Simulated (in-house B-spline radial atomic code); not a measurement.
# Pb⁷⁸⁺: ionisation energy by several methods

Aim: the ionisation energy of Pb⁷⁸⁺ by several methods, each as the difference of two self-consistent energies (Pb⁷⁸⁺ and the next ion, [He] 2s1).

The numbers are computed with in-house B-spline radial atomic code version 1 (scalar-relativistic (X2C), several functionals, spin-polarised; spherical all-electron atom at the radial basis limit), except any that are marked as measured or tabulated.

## 1. Starting point

```
element       : lead (Z = 82)
charge        : +78
electrons     : 4
configuration : [He] 2s2
nucleus       : Fermi, rms radius 5.501 fm
```

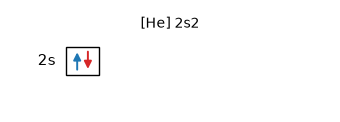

Outer shells as boxes.

Where spins are not typed, each open shell is filled with up spins first.

## 2. CAM-B3LYP, a range-separated hybrid

The run's settings:

```ini
Z = 82
electrons = 4.0
configuration = [He] 2s2
hamiltonian = x2c
method = camb3lyp
spin_polarised = True
nucleus = fermi
rms_radius = 5.5012
mass_number = 208
atomic_mass = 207.976652005
speed_of_light = 137.035999084
```

Results of the run (chosen fields of its result record, rounded):

```text
{
  "status": "converged",
  "scf [iteration, energy, orbital gradient]": [
    [1, -9213.54715604, 9.22],
    [2, -9220.3923595, 0.0902],
    [3, -9220.39291342, 0.0446],
    [4, -9220.39304898, 0.0221],
    [5, -9220.3930929, 0.000231],
    [6, -9220.39309291, 7.14e-07]
  ],
  "energy [hartree]": {"total": -9220.39309291, "kinetic": 11741.5697634, "nuclear": -21115.9379188, "coulomb": 240.14580138, "exact_exchange": -16.3492271694, "xc": -69.8215116485},
  "orbitals [hartree, bohr; up spins, the down spins are equal]": [
    ["name", "occ", "eps", "<r>", "<r^2>", "<1/r>", "r_max"],
    ["1s up", 1.0, -3608.0445, 0.015121, 0.00032405, 113.86, 0.0088186],
    ["2s up", 1.0, -899.60466, 0.064036, 0.0049033, 28.104, 0.055507]
  ],
  "sum_r [bohr^k]": {"-1": 283.938, "1": 0.1583144, "2": 0.01045475},
  "radius_at_0.001 [bohr]": 0.2558,
  "radius_enclosing [bohr]": {"0.5": 0.02984, "0.9": 0.08453, "0.99": 0.1284},
  "slater [hartree]": {
    "F0(1s up,1s up)": 63.871,
    "F0(1s up,1s down)": 63.871,
    "F0(1s up,2s up)": 20.993,
    "G0(1s up,2s up)": 3.079,
    "F0(1s up,2s down)": 20.993,
    "F0(1s down,1s down)": 63.871,
    "F0(1s down,2s up)": 20.993,
    "F0(1s down,2s down)": 20.993,
    "G0(1s down,2s down)": 3.079,
    "F0(2s up,2s up)": 14.216,
    "F0(2s up,2s down)": 14.216,
    "F0(2s down,2s down)": 14.216
  },
  "ionisation_energy [hartree]": 903.937032
}
```

Run time: 0.12 s. Hardware: 1 thread, shared host.

The run also solves the next ion with the same method; the record keeps the difference, ionisation_energy. radius_at_0.001 is where the density falls to 0.001 electrons per bohr³.

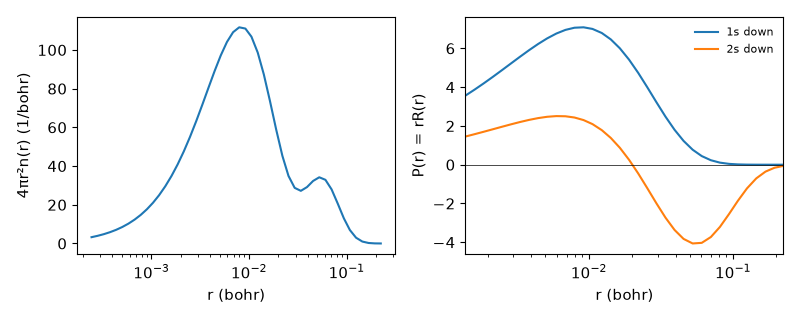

Radial density (left) and the radial functions of 1s down, 2s down (right).

On the record's full grid the radial density has clear maxima near r = 0.0080, 0.052 bohr.

## 3. AM05, a GGA

Changes to the settings of step 2:

```diff
@@ -4,3 +4,3 @@
 hamiltonian = x2c
-method = camb3lyp
+method = am05
 spin_polarised = True
```

Main fields:

```text
{
  "status": "converged",
  "iterations": 6,
  "energy [hartree]": {"total": -9211.92206439, "kinetic": 11726.0875036, "nuclear": -21100.3549444, "coulomb": 239.984450014, "xc": -77.6390736588},
  "orbitals [hartree, bohr; up spins, the down spins are equal]": [
    ["name", "occ", "eps", "<r>"],
    ["1s up", 1.0, -3599.9521, 0.015135],
    ["2s up", 1.0, -897.82029, 0.064064]
  ],
  "sum_r [bohr^k]": {"-1": 283.7052, "1": 0.1583971, "2": 0.01046424},
  "ionisation_energy [hartree]": 903.198799
}
```

Wall time 0.07 s (1 thread, shared host).

## 4. ωB97X, a range-separated hybrid

Changes to the settings of step 3:

```diff
@@ -4,3 +4,3 @@
 hamiltonian = x2c
-method = am05
+method = wb97x
 spin_polarised = True
```

Main fields:

```text
{
  "status": "converged",
  "iterations": 7,
  "energy [hartree]": {"total": -9222.2412103, "kinetic": 11745.0886521, "nuclear": -21119.4760261, "coulomb": 240.185766578, "exact_exchange": -13.8587092088, "xc": -74.1808936103},
  "orbitals [hartree, bohr; up spins, the down spins are equal]": [
    ["name", "occ", "eps", "<r>"],
    ["1s up", 1.0, -3607.183, 0.015118],
    ["2s up", 1.0, -899.62685, 0.064011]
  ],
  "sum_r [bohr^k]": {"-1": 283.9944, "1": 0.1582589, "2": 0.01044425},
  "ionisation_energy [hartree]": 903.40392
}
```

Wall time 0.11 s (1 thread, shared host).

## 5. PBE0, a global hybrid

Changes to the settings of step 4:

```diff
@@ -4,3 +4,3 @@
 hamiltonian = x2c
-method = wb97x
+method = pbe0
 spin_polarised = True
```

Main fields:

```text
{
  "status": "converged",
  "iterations": 6,
  "energy [hartree]": {"total": -9219.7432869, "kinetic": 11740.1364839, "nuclear": -21114.4962827, "coulomb": 240.132458595, "exact_exchange": -21.0604801134, "xc": -64.455466588},
  "orbitals [hartree, bohr; up spins, the down spins are equal]": [
    ["name", "occ", "eps", "<r>"],
    ["1s up", 1.0, -3609.2136, 0.015121],
    ["2s up", 1.0, -899.76697, 0.064042]
  ],
  "sum_r [bohr^k]": {"-1": 283.9155, "1": 0.1583258, "2": 0.01045636},
  "ionisation_energy [hartree]": 903.940096
}
```

Run time: 0.08 s. Hardware: 1 thread, shared host.

## 6. B3LYP, a global hybrid

Changes to the settings of step 5:

```diff
@@ -4,3 +4,3 @@
 hamiltonian = x2c
-method = pbe0
+method = b3lyp
 spin_polarised = True
```

Main fields:

```text
{
  "status": "converged",
  "iterations": 6,
  "energy [hartree]": {"total": -9219.57275493, "kinetic": 11739.7096021, "nuclear": -21114.0677515, "coulomb": 240.128731588, "exact_exchange": -16.8478948624, "xc": -68.4954422924},
  "orbitals [hartree, bohr; up spins, the down spins are equal]": [
    ["name", "occ", "eps", "<r>"],
    ["1s up", 1.0, -3607.9161, 0.015122],
    ["2s up", 1.0, -899.51699, 0.06404]
  ],
  "sum_r [bohr^k]": {"-1": 283.9094, "1": 0.1583238, "2": 0.01045592},
  "ionisation_energy [hartree]": 903.882948
}
```

It took 0.18 s on 1 thread, shared host.

## 7. r2SCAN0, a global hybrid

Changes to the settings of step 6:

```diff
@@ -4,3 +4,3 @@
 hamiltonian = x2c
-method = b3lyp
+method = r2scan0
 spin_polarised = True
```

Main fields:

```text
{
  "status": "converged",
  "iterations": 6,
  "energy [hartree]": {"total": -9219.13426327, "kinetic": 11736.957295, "nuclear": -21111.3021345, "coulomb": 240.114766396, "exact_exchange": -21.0607466438, "xc": -63.8434435612},
  "orbitals [hartree, bohr; up spins, the down spins are equal]": [
    ["name", "occ", "eps", "<r>"],
    ["1s up", 1.0, -3611.0964, 0.015117],
    ["2s up", 1.0, -900.01461, 0.064055]
  ],
  "sum_r [bohr^k]": {"-1": 283.8615, "1": 0.1583446, "2": 0.01045832},
  "ionisation_energy [hartree]": 903.562197
}
```

Wall time 0.1 s (1 thread, shared host).

Meta-GGA runs start from a PBE run whose iterations are not counted.

## 8. The ladder

| method | rung | total energy (hartree) | ΔSCF (eV) | −ε highest (eV) | ΔSCF less tabulated (eV) |
| --- | --- | --- | --- | --- | --- |
| AM05 | GGA | -9211.9221 | 24577.3 | 24430.9 (2s up) | +27.3 |
| PBE0 | global hybrid | -9219.7433 | 24597.5 | 24483.9 (2s up) | +47.5 |
| B3LYP | global hybrid | -9219.5728 | 24595.9 | 24477.1 (2s up) | +45.9 |
| r2SCAN0 | global hybrid | -9219.1343 | 24587.2 | 24490.6 (2s up) | +37.2 |
| CAM-B3LYP | range-separated hybrid | -9220.3931 | 24597.4 | 24479.5 (2s up) | +47.4 |
| ωB97X | range-separated hybrid | -9222.2412 | 24582.9 | 24480.1 (2s up) | +32.9 |

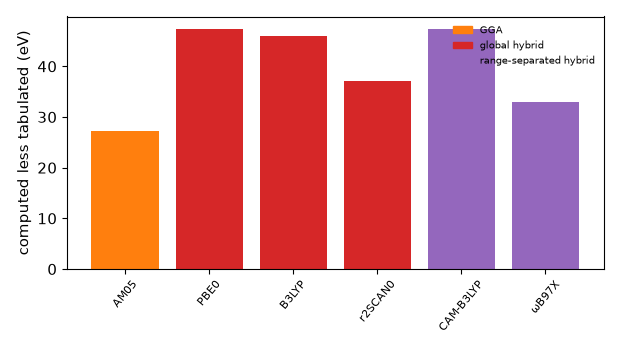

Error of each method against the tabulated value; one colour a rung.

**Reading.** Against the tabulated ionisation energy, 24550 ± 120 eV (tabulated theoretical; NIST Atomic Spectra Database), the best here is AM05 (+27.3 eV) and the worst PBE0 (+47.5 eV, or 0.19 %). Mean absolute error by rung (exchange-only levels left out): GGA 27.29 eV, global hybrid 43.52 eV, range-separated hybrid 40.13 eV. The table's own uncertainty is as large as these misses, so the order means little. Relativistic terms that these runs lack can be as large as the gaps between close methods, so the nearest may be so by luck. Spin-orbit coupling is left out.

Members of this set that are not shown: 1 did not converge.

What each method cost (CPU seconds, one thread, shared host; runs marked * also made radial tables):

| method | CPU time | miss (eV) |
| --- | --- | --- |
| AM05* | 0.07 s | +27.3 |
| PBE0* | 0.08 s | +47.5 |
| r2SCAN0 | 0.1 s | +37.2 |
| ωB97X* | 0.11 s | +32.9 |
| CAM-B3LYP* | 0.12 s | +47.4 |
| B3LYP | 0.18 s | +45.9 |
